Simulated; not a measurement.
# Fe3Co: parallel and opposed starts

A self-consistent run ends on one state, which hangs on the start. Several orders of Fe3Co are therefore started and their energies compared.

Method: PBEsol; plane-wave spin-polarised DFT, collinear, default PAW files, self-consistent single point.

## 1. The starting structure

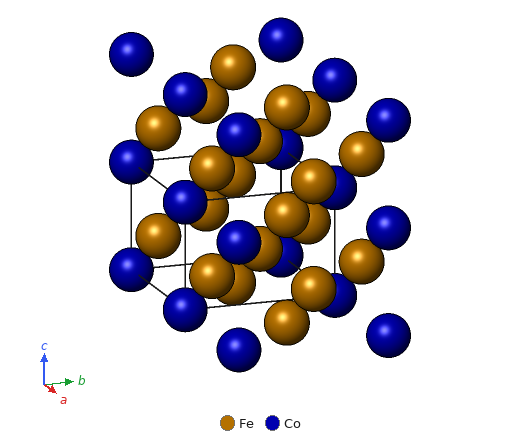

Start, viewed slightly off an axis; iron orange, cobalt blue. 2×1×2 cells are drawn. Some periodic images of atoms are drawn too.

## 2. Order 1, typed as ferro ++++

A self-consistent run from these starting moments shows which magnetic state they lead to.

All moments start parallel, the simplest order.

input.yaml reads:

```yaml
crystal:
  lattice:
    - [4.023579445, 0.0, 0.0]
    - [0.0, 4.023579445, 0.0]
    - [0.0, 0.0, 2.82770517]
  atoms:
    - { symbol: Fe, position: [0.5, 0.5, 0.0], spin: 2.8 }
    - { symbol: Fe, position: [0.5, 0.0, 0.5], spin: 2.8 }
    - { symbol: Fe, position: [0.0, 0.5, 0.5], spin: 2.8 }
    - { symbol: Co, position: [0.0, 0.0, 0.0], spin: 2.0 }
magnetization:
  spin_polarized: true
kpoints:
  mp_grid: { grid: [10, 10, 14] }
hamiltonian:
  xc: pbesol
scf:
  occupations: { method: fermi_dirac, width: 0.1 }
  lower_state_search: "off"
checkpoint:
  write: ground.run
  compress: false
  write_wavefunctions: false
  write_every: 100000
```

Run with:

```
dft run input.yaml --threads 4 --pin off --max-ram 8192MiB --backend cpu --events-out ev --progress --plain --runs-dir out
```

Numbers of over 12 decimals in the logs are rounded to 6 here.

The program printed:

```text
Engine: dft, aarch64-unknown-linux-gnu
Pseudopotentials: kind: paw
Pseudopotential: Fe, paw, valence charge 16, recommended cutoff 420 eV (normal), Fe.paw
Pseudopotential: Co, paw, valence charge 17, recommended cutoff 420 eV (normal), Co.paw
Functional definition: PBEsol
  exchange = pbesol_x
  correlation = pbesol_c
Crystal: 4 atoms, lattice volume = 45.778 Å³
Basis set: ecut = 420 eV, 913 PW (Γ)
Bands: 46, of which v1, the nominal top of the filled ones, is band 33 counted from 1 (32 counted from 0)
Symmetry: 16 space group operations
Space group: P4/mmm (ITA 123), of the structure as read, at distance tolerance 3.6e-5 Å
Magnetic group: BNS 123.339 (UNI 999), of the structure as read, at distance tolerance 3.6e-5 Å
k-points: 168 of 1400
Non-local potential: Fe, projectors of the file, l = 0: 3, l = 1: 2, l = 2: 3, l = 3: 1
Non-local potential: Co, projectors of the file, l = 0: 3, l = 1: 2, l = 2: 3, l = 3: 1
PAW form: soft (Blöchl's): semilocal exchange-correlation on the pseudo side does not see the compensation charge
PAW frozen core: Fe, regenerated for the run's functional, and the local potential with it (the file was generated under x = pbe(κ = 0.804, μ = 0.219515), c = pbe(β = 0.066725))
PAW frozen core: Co, regenerated for the run's functional, and the local potential with it (the file was generated under x = pbe(κ = 0.804, μ = 0.219515), c = pbe(β = 0.066725))
PAW one-centre angular grid: Fe, 590 points (default); XC on 64 Gauss nodes
PAW one-centre angular grid: Co, 590 points (default); XC on 64 Gauss nodes
Initial density: superposition of atomic densities (chi_scale 0.1, normalization cell)
Starting moments: Σ|m| = 10.4 μB on 4 of 4 sites
Initial wavefunctions: pseudopotential atomic-orbital guess
Functional: x = pbesol(κ = 0.804, μ = 0.123457), c = pbesol(β = 0.046)
SCF iter   1: F=—  HF=-18439.316185 eV  |F-HF|=—  |Δ(HF+E_count)|=         —  Δρ=5.57e-2 (↑4.28e-2 ↓5.57e-2)  dr2=2.09e0  dr2_m=3.10e-1  M=9.231 μB ∫|m|=9.313 μB  β_m=0.30  ethr=3.10e-3  ⟨swp⟩=5.1  Hψ=49134  notcnv=0  defer=232
preconditioner: auto → Kerker (q_TF=auto, 2.892 Å⁻¹)  [metal: Δε(μ)=0.004 eV  Ē_g=8.698 eV  σ=0.100 eV  W_gap=0.01  n_scr=18 (ndim 8)  ℏωp=31.5 eV  f_vac=0.000  D(μ)=2.67/eV (n_scr^D=30)]
spin=Collinear: Kerker preconditioning applied to the charge; magnetization (m = ρ↑ − ρ↓) channel mixes plain (no charge-response kernel on spin).
SCF iter   2: F=—  HF=-18439.393499 eV  |F-HF|=—  |Δ(HF+E_count)|=   7.73e-2  Δρ=4.35e-2 (↑2.48e-2 ↓4.35e-2)  dr2=1.09e0  dr2_m=1.91e-1  M=9.244 μB ∫|m|=9.392 μB  β_m=0.30  ethr=3.10e-3  ⟨swp⟩=2.0  Hψ=21134  notcnv=0  defer=815
SCF iter   3: F=—  HF=-18439.541292 eV  |F-HF|=—  |Δ(HF+E_count)|=   1.48e-1  Δρ=5.27e-2 (↑1.83e-2 ↓5.27e-2)  dr2=1.89e0  dr2_m=1.98e-1  M=9.193 μB ∫|m|=9.393 μB  β_m=0.30  ethr=1.67e-3  ⟨swp⟩=2.3  Hψ=19985  notcnv=0  defer=816
SCF iter   4: F=—  HF=-18439.507617 eV  |F-HF|=—  |Δ(HF+E_count)|=   3.37e-2  Δρ=1.74e-2 (↑8.81e-3 ↓1.74e-2)  dr2=5.15e-2  dr2_m=6.50e-2  M=9.216 μB ∫|m|=9.472 μB  β_m=0.30  ethr=1.67e-3  ⟨swp⟩=2.0  Hψ=19088  notcnv=0  defer=827
SCF iter   5: F=—  HF=-18439.545250 eV  |F-HF|=—  |Δ(HF+E_count)|=   3.76e-2  Δρ=1.11e-2 (↑9.41e-3 ↓1.11e-2)  dr2=2.49e-2  dr2_m=3.46e-2  M=9.190 μB ∫|m|=9.488 μB  β_m=0.30  ethr=7.93e-5  ⟨swp⟩=2.2  Hψ=21147  notcnv=0  defer=827
SCF iter   6: F=—  HF=-18439.580530 eV  |F-HF|=—  |Δ(HF+E_count)|=   3.53e-2  Δρ=1.05e-2 (↑1.05e-2 ↓7.64e-3)  dr2=2.92e-2  dr2_m=2.69e-2  M=9.188 μB ∫|m|=9.518 μB  β_m=1.00  ethr=3.84e-5  ⟨swp⟩=2.0  Hψ=23801  notcnv=0  defer=827
SCF iter   7: F=—  HF=-18439.597759 eV  |F-HF|=—  |Δ(HF+E_count)|=   1.72e-2  Δρ=4.19e-3 (↑4.19e-3 ↓1.98e-3)  dr2=2.72e-3  dr2_m=3.51e-3  M=9.160 μB ∫|m|=9.578 μB  β_m=0.30  ethr=3.84e-5  ⟨swp⟩=2.0  Hψ=18981  notcnv=0  defer=827
SCF iter   8: F=—  HF=-18439.604888 eV  |F-HF|=—  |Δ(HF+E_count)|=   7.13e-3  Δρ=2.97e-3 (↑2.97e-3 ↓2.04e-3)  dr2=7.01e-4  dr2_m=2.52e-3  M=9.161 μB ∫|m|=9.588 μB  β_m=0.30  ethr=4.19e-6  ⟨swp⟩=1.1  Hψ=16230  notcnv=0  defer=827
SCF iter   9: F=—  HF=-18439.608064 eV  |F-HF|=—  |Δ(HF+E_count)|=   3.18e-3  Δρ=2.58e-3 (↑1.86e-3 ↓2.58e-3)  dr2=8.93e-4  dr2_m=1.85e-3  M=9.164 μB ∫|m|=9.598 μB  β_m=0.30  ethr=1.08e-6  ⟨swp⟩=2.1  Hψ=24179  notcnv=0  defer=827
SCF iter  10: F=—  HF=-18439.610404 eV  |F-HF|=—  |Δ(HF+E_count)|=   2.34e-3  Δρ=2.04e-3 (↑1.51e-3 ↓2.04e-3)  dr2=2.43e-4  dr2_m=1.27e-3  M=9.164 μB ∫|m|=9.604 μB  β_m=0.30  ethr=1.08e-6  ⟨swp⟩=2.3  Hψ=22022  notcnv=0  defer=827
[...]
spin-set hold released at iteration 13 (site moments contracting): the magnetisation degrees of freedom join the quasi-Newton model from the next iteration; the mixer history was flushed
[...]
SCF iter  15: F=—  HF=-18439.612994 eV  |F-HF|=—  |Δ(HF+E_count)|=   3.08e-4  Δρ=1.07e-3 (↑1.07e-3 ↓9.52e-4)  dr2=1.62e-3  dr2_m=3.60e-5  M=9.166 μB ∫|m|=9.623 μB  β_m=0.23  ethr=7.04e-9  ⟨swp⟩=2.9  Hψ=29969  notcnv=0  defer=823  recentre
SCF iter  16: F=—  HF=-18439.612849 eV  |F-HF|=—  |Δ(HF+E_count)|=   1.45e-4  Δρ=6.64e-4 (↑5.24e-4 ↓6.64e-4)  dr2=3.52e-5  dr2_m=1.42e-4  M=9.168 μB ∫|m|=9.623 μB  β_m=0.45  ethr=7.04e-9  ⟨swp⟩=2.7  Hψ=27763  notcnv=0  defer=823
SCF iter  17: F=—  HF=-18439.612947 eV  |F-HF|=—  |Δ(HF+E_count)|=   9.78e-5  Δρ=3.92e-4 (↑1.46e-4 ↓3.92e-4)  dr2=8.84e-5  dr2_m=1.30e-5  M=9.169 μB ∫|m|=9.631 μB  β_m=0.45  ethr=7.04e-9  ⟨swp⟩=2.3  Hψ=26675  notcnv=0  defer=823
SCF iter  18: F=—  HF=-18439.612948 eV  |F-HF|=—  |Δ(HF+E_count)|=   2.79e-7  Δρ=4.98e-5 (↑3.69e-5 ↓4.98e-5)  dr2=7.62e-7  dr2_m=6.64e-7  M=9.169 μB ∫|m|=9.630 μB  β_m=0.73  ethr=7.04e-9  ⟨swp⟩=2.4  Hψ=26901  notcnv=0  defer=823
SCF iter  19: F=—  HF=-18439.612948 eV  |F-HF|=—  |Δ(HF+E_count)|=   3.09e-7  Δρ=4.39e-5 (↑2.52e-5 ↓4.39e-5)  dr2=1.04e-6  dr2_m=2.42e-7  M=9.169 μB ∫|m|=9.630 μB  β_m=0.86  ethr=1.17e-9  ⟨swp⟩=2.2  Hψ=22022  notcnv=0  defer=823
SCF iter  20: F=—  HF=-18439.612948 eV  |F-HF|=—  |Δ(HF+E_count)|=   4.46e-8  Δρ=3.20e-5 (↑1.54e-5 ↓3.20e-5)  dr2=6.26e-7  dr2_m=6.06e-8  M=9.169 μB ∫|m|=9.630 μB  β_m=0.68  ethr=1.17e-9  ⟨swp⟩=2.1  Hψ=18827  notcnv=0  defer=823
SCF iter  21: F=—  HF=-18439.612948 eV  |F-HF|=—  |Δ(HF+E_count)|=   7.51e-8  Δρ=1.21e-5 (↑3.97e-6 ↓1.21e-5)  dr2=1.06e-7  dr2_m=9.98e-9  M=9.169 μB ∫|m|=9.630 μB  β_m=0.84  ethr=9.63e-10  ⟨swp⟩=2.2  Hψ=18072  notcnv=0  defer=823
iter 22 met the thresholds in force, and the SCF goes on: an eigenvalue changes by 1.28 meV, over its tolerance of 0.50 meV (output.eigenvalues, Limitations)
SCF iter  22: F=-18439.612948 eV  HF=-18439.612948 eV  |F-HF|=5.60e-8  |Δ(HF+E_count)|=  9.42e-10  Δρ=8.16e-6 (↑3.95e-6 ↓8.16e-6)  dr2=6.02e-8  dr2_m=2.08e-9  M=9.169 μB ∫|m|=9.630 μB  β_m=0.92  ethr=1.54e-10  ⟨swp⟩=2.0  Hψ=27697  notcnv=0
SCF iter  23: F=-18439.612948 eV  HF=-18439.612948 eV  |F-HF|=9.28e-10  |Δ(HF+E_count)|=   3.26e-9  Δρ=1.06e-6 (↑6.43e-7 ↓1.06e-6)  dr2=1.09e-9  dr2_m=6.20e-11  M=9.169 μB ∫|m|=9.630 μB  ethr=9.25e-11  ⟨swp⟩=1.0  Hψ=31424  notcnv=0
SCF 1 converged in 23 iterations: F = -18439.612948 eV  dr2 = 1.09e-9
  greatest PAW one-centre occupation: 1.002 electrons in one spin orbital (limit 2), on the Fe atom at site 1 (counted from 0), in its partial waves of l = 1
SCF converged after 23 iterations
an eigenvalue changed by more than its tolerance at an iteration that met the thresholds in force, so the SCF went on 1 time: the last check found none over its tolerance
Magnetization: 9.1688 μB (37.0844 up, 27.9156 down)
Absolute magnetization: 9.6308 μB (∫|ρ↑−ρ↓|, with the PAW one-centre terms)
Spin contamination: 0.1533 ħ² per cell (⟨S²⟩ above its minimum at these occupations)
Per-site moments (μB) at R_I (Å): [(2.346456, 1.014304), (2.596149, 1.014304), (2.596149, 1.014304), (1.798296, 1.014304)]
Free energy (F): -18439.612948 eV
Harris-Foulkes:  -18439.612948 eV  (|F-HF|=9.28e-10)
Internal energy: -18439.530936 eV  (E = F + TS)
E sigma→0 (E₀):  -18439.571942 eV
Entropy (-TS):   -0.082011 eV (-20.503 meV/atom)
Fermi energy:    18.181327 eV
--- Per-component energies (eV) ---
  E_band       = -908.011310
  E_kinetic    = 1502.027354
  E_local      = -9136.073439  (includes V_loc(G=0)·N_el)
  E_nonlocal   = 1117.904190
  E_hartree    = 3822.975823
  E_xc         = -507.973771
  E_vxc        = -657.283800  (∫ρ·V_xc dr)
  E_paw        = -5488.570214  (= ΣΔE_a)
  E_vpaw       = -1380.539431  (= ΣTr[D̂ρ^β])
  E_aug_tail   = 0.002332  (compensation charges beyond the density's cutoff)
  E_ewald      = -9750.549235
  E_core_change = 0.726024  (= ΣΔE_core)
  E_smearing   = -0.082011  (= −TS)
  E_closure    = -0.000000  (closes the sum)
  Σ components = -18439.612948   (vs F -18439.612948, Δ=0.00e0)
```

It took 21 s on 4 threads of Arm Neoverse V2, shared host; peak memory 0.71 GiB.

Site moment by atom:

| atom | site moment (μB) |
| --- | --- |
| Fe1 | 2.35 |
| Fe2 | 2.60 |
| Fe3 | 2.60 |
| Co4 | 1.80 |

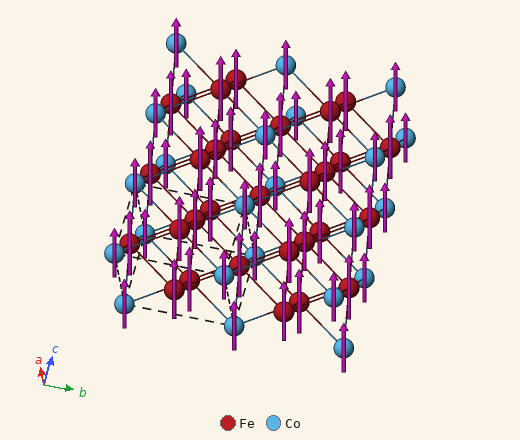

Site moment as arrows, the longest 2.60 μB. Up and down stand for the sign. Arrows give size and sign along the axis of quantisation, drawn up and down the page. 1×2×3 cells are drawn. Some periodic images of atoms are drawn too.

The run ends ferromagnetic, with moments up to 2.60 μB.

## 3. Start 2: ferri +−−−

Now an order with opposed moments, at the same cutoff and smearing.

input.yaml, the sections that differ from step 2:

```yaml
crystal:
  lattice:
    - [4.023579445, 0.0, 0.0]
    - [0.0, 4.023579445, 0.0]
    - [0.0, 0.0, 2.82770517]
  atoms:
    - { symbol: Fe, position: [0.5, 0.5, 0.0], spin: 2.8 }
    - { symbol: Fe, position: [0.5, 0.0, 0.5], spin: -2.8 }
    - { symbol: Fe, position: [0.0, 0.5, 0.5], spin: -2.8 }
    - { symbol: Co, position: [0.0, 0.0, 0.0], spin: -2.0 }
output:
  write_density: true
  write_potential: true
  elf: true
  volumetric_format: npy
# magnetization, kpoints, hamiltonian, scf, checkpoint: as in step 2
```

The program printed:

```text
[...]
Crystal: 4 atoms, lattice volume = 45.778 Å³
Basis set: ecut = 420 eV, 913 PW (Γ)
Bands: 46, of which v1, the nominal top of the filled ones, is band 33 counted from 1 (32 counted from 0)
Symmetry: 16 space group operations
[...]
k-points: 168 of 1400
[...]
Starting moments: Σ|m| = 10.4 μB on 4 of 4 sites
[...]
SCF iter   1: F=—  HF=-18438.437244 eV  |F-HF|=—  |Δ(HF+E_count)|=         —  Δρ=5.95e-2 (↑5.65e-2 ↓5.95e-2)  dr2=2.68e0  dr2_m=5.48e-1  M=-3.970 μB ∫|m|=8.650 μB  β_m=0.30  ethr=3.10e-3  ⟨swp⟩=4.9  Hψ=49526  notcnv=0  defer=332
[...]
SCF iter  16: F=—  HF=-18438.502548 eV  |F-HF|=—  |Δ(HF+E_count)|=   8.80e-6  Δρ=3.34e-3 (↑3.34e-3 ↓2.80e-3)  dr2=4.06e-3  dr2_m=3.11e-3  M=-3.892 μB ∫|m|=8.275 μB  β_m=0.30  ethr=5.47e-7  ⟨swp⟩=1.9  Hψ=18800  notcnv=0  defer=780
[...]
spin-set hold released at iteration 16 (site moments' squared step at or under half its running peak, from the soft ceiling on): the magnetisation degrees of freedom join the quasi-Newton model from the next iteration; the mixer history was flushed
SCF iter  17: F=—  HF=-18438.503094 eV  |F-HF|=—  |Δ(HF+E_count)|=   5.46e-4  Δρ=3.52e-3 (↑3.52e-3 ↓2.34e-3)  dr2=7.78e-3  dr2_m=1.39e-3  M=-3.875 μB ∫|m|=8.264 μB  β_m=0.29  ethr=5.47e-7  ⟨swp⟩=2.0  Hψ=26524  notcnv=0  defer=780
[...]
SCF iter  34: F=-18438.503627 eV  HF=-18438.503627 eV  |F-HF|=1.73e-9  |Δ(HF+E_count)|=  6.04e-10  Δρ=1.66e-6 (↑1.66e-6 ↓5.81e-7)  dr2=1.92e-9  dr2_m=1.38e-10  M=-3.915 μB ∫|m|=8.203 μB  ethr=2.88e-11  ⟨swp⟩=1.0  Hψ=31477  notcnv=0
SCF 1 converged in 34 iterations: F = -18438.503627 eV  dr2 = 1.92e-9
[...]
SCF converged after 34 iterations
[...]
Magnetization: -3.9154 μB (30.5423 up, 34.4577 down)
Absolute magnetization: 8.2032 μB (∫|ρ↑−ρ↓|, with the PAW one-centre terms)
[...]
Per-site moments (μB) at R_I (Å): [(1.961853, 1.014304), (-2.141542, 1.014304), (-2.141542, 1.014304), (-1.694572, 1.014304)]
Free energy (F): -18438.503627 eV
[...]
Internal energy: -18438.262073 eV  (E = F + TS)
E sigma→0 (E₀):  -18438.382850 eV
Entropy (-TS):   -0.241554 eV (-60.389 meV/atom)
Fermi energy:    18.375487 eV
[...]
--- Band table (eV; the first three rows and the last of 336) ---
  k-point 0 ↑: bands = [... 29 lower, 18.3603, 18.9434, 18.9796, 18.9889, 19.6266, 19.6266, 19.6799, 19.6836, ... 9 higher]
  k-point 1 ↑: bands = [... 29 lower, 18.0602, 18.9388, 18.9724, 19.0082, 19.5658, 19.5658, 19.6537, 19.6823, ... 9 higher]
  k-point 2 ↑: bands = [... 29 lower, 18.0025, 18.8234, 19.0577, 19.0627, 19.3015, 19.3015, 19.5666, 19.6890, ... 9 higher]
  k-point 167 ↓: bands = [... 29 lower, 17.2174, 18.1251, 18.2608, 18.3494, 18.3494, 18.4872, 18.9311, 18.9311, ... 9 higher]
```

Run time: 29 s. Hardware: 4 threads; peak memory 0.74 GiB.

Site moment by atom:

| atom | site moment (μB) |
| --- | --- |
| Fe1 | 1.96 |
| Fe2 | -2.14 |
| Fe3 | -2.14 |
| Co4 | -1.69 |

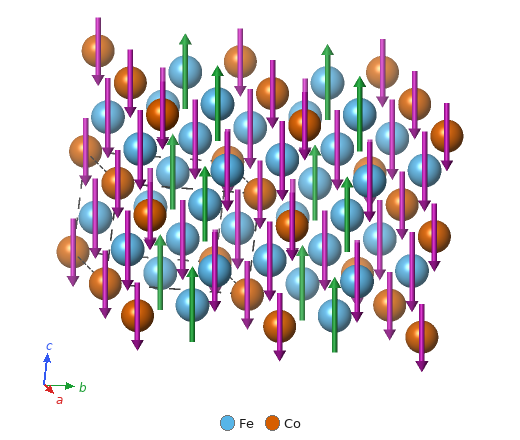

Site moment as arrows, the longest 2.14 μB. Up and down stand for the sign. Arrows give size and sign along the axis of quantisation, drawn up and down the page. The two directions have two colours. 2×2×2 cells are drawn. Some periodic images of atoms are drawn too.

The run ends ferrimagnetic, with moments up to 2.14 μB, 277 meV an atom above the first run in free energy.

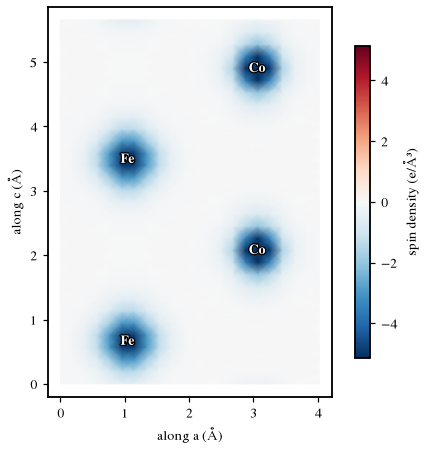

Spin density in the ac plane at fractional y = 0.000, with atoms of Fe and Co within 0.2 Å of it. The map starts off the cell's origin, so that atoms lie inside it.

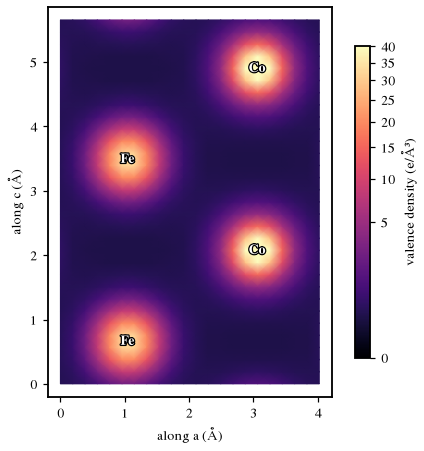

Valence density in the ac plane at fractional y = 0.000, with atoms of Fe and Co within 0.2 Å of it. It is the smooth field of the valence electrons, not physical close to the nuclei. The map starts off the cell's origin, so that atoms lie inside it. The colour scale is stretched toward low values.

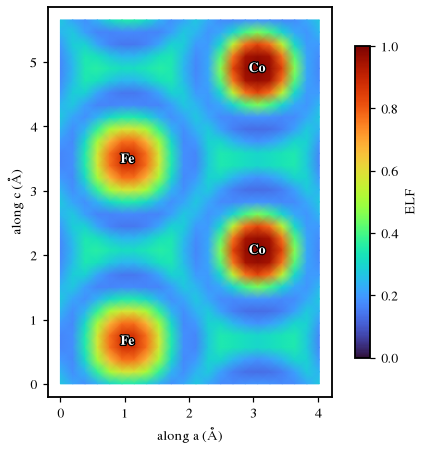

ELF in the ac plane at fractional y = 0.000, with atoms of Fe and Co within 0.2 Å of it. It is the smooth field of the valence electrons, not physical close to the nuclei. The map starts off the cell's origin, so that atoms lie inside it.

## 4. Run 3 (antiferro q=(0,0,1/2) +−+−−++−)

Wavevectors q are in fractions of the reciprocal vectors of the first cell as typed.

The cell is doubled to 8 atoms to hold this order.

input.yaml, the sections that differ from step 3:

```yaml
crystal:
  lattice:
    - [4.023579445, 0.0, 0.0]
    - [0.0, 4.023579445, 0.0]
    - [0.0, 0.0, 5.65541034]
  atoms:
    - { symbol: Fe, position: [0.5, 0.5, 0.0], spin: 2.8 }
    - { symbol: Fe, position: [0.5, 0.5, 0.5], spin: -2.8 }
    - { symbol: Fe, position: [0.5, 0.0, 0.25], spin: 2.8 }
    - { symbol: Fe, position: [0.5, 0.0, 0.75], spin: -2.8 }
    - { symbol: Fe, position: [0.0, 0.5, 0.25], spin: -2.8 }
    - { symbol: Fe, position: [0.0, 0.5, 0.75], spin: 2.8 }
    - { symbol: Co, position: [0.0, 0.0, 0.0], spin: 2.0 }
    - { symbol: Co, position: [0.0, 0.0, 0.5], spin: -2.0 }
kpoints:
  mp_grid: { grid: [10, 10, 7] }
# magnetization, hamiltonian, scf, checkpoint: as in step 3
# output: removed
```

The program printed:

```text
[...]
Crystal: 8 atoms, lattice volume = 91.557 Å³
Basis set: ecut = 420 eV, 1811 PW (Γ)
Bands: 91, of which v1, the nominal top of the filled ones, is band 65 counted from 1 (64 counted from 0)
Symmetry: 8 space group operations
[...]
k-points: 84 of 700 (time reversal used)
[...]
Starting moments: Σ|m| = 20.8 μB on 8 of 8 sites
[...]
Per-site moments (μB) at R_I (Å): [(1.961875, 1.014304), (-1.961875, 1.014304), (2.363411, 1.014304), (-2.363411, 1.014304), (-2.363411, 1.014304), (2.363411, 1.014304), (1.083890, 1.014304), (-1.083890, 1.014304)]
Free energy (F): -36877.647152 eV
[...]
Internal energy: -36877.334548 eV  (E = F + TS)
E sigma→0 (E₀):  -36877.490850 eV
Entropy (-TS):   -0.312604 eV (-39.075 meV/atom)
Fermi energy:    18.178426 eV
[...]
[key lines of the parts left out:]
SCF converged after 25 iterations
Magnetization: 0.0000 μB (65.0000 up, 65.0000 down)
```

The job ended after 42 s (4 threads; peak memory 1 GiB).

Site moment by atom:

| atom | site moment (μB) |
| --- | --- |
| Fe1 | 1.96 |
| Fe2 | -1.96 |
| Fe3 | 2.36 |
| Fe4 | -2.36 |
| Fe5 | -2.36 |
| Fe6 | 2.36 |
| Co7 | 1.08 |
| Co8 | -1.08 |

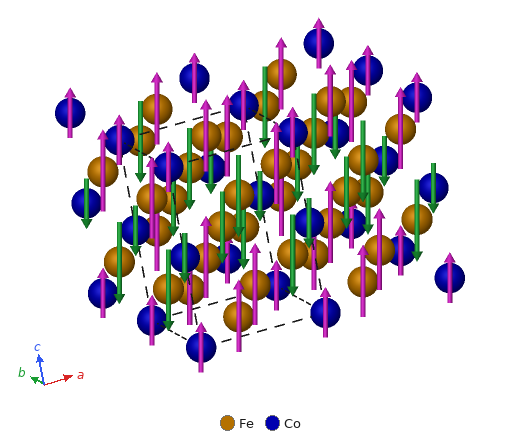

Site moment as arrows, the longest 2.36 μB. Up and down stand for the sign. Arrows give size and sign along the axis of quantisation, drawn up and down the page. The two directions have two colours. 2×2×1 cells are drawn. Some periodic images of atoms are drawn too.

The run ends antiferromagnetic, with moments up to 2.36 μB, 197 meV an atom above the first run in free energy.

[end of part 1 of 2]

[Logs and program files are shortened in this print: banners, set-up blocks, solver, clock and traceback lines can be left out without a mark of their own.]

[Logs are printed without paths, hosts, clocks, repeated set-up lines and the standing remarks that a program may print on its own settings, such as how far it seeks lower states.]

[Hosts, paths, dates, database ids (printed as entryN), source tags and the programs' standing remarks are cut or masked in the printed files.]

[Where a cell is said to come from a database of computed structures, the database is the Materials Project.]
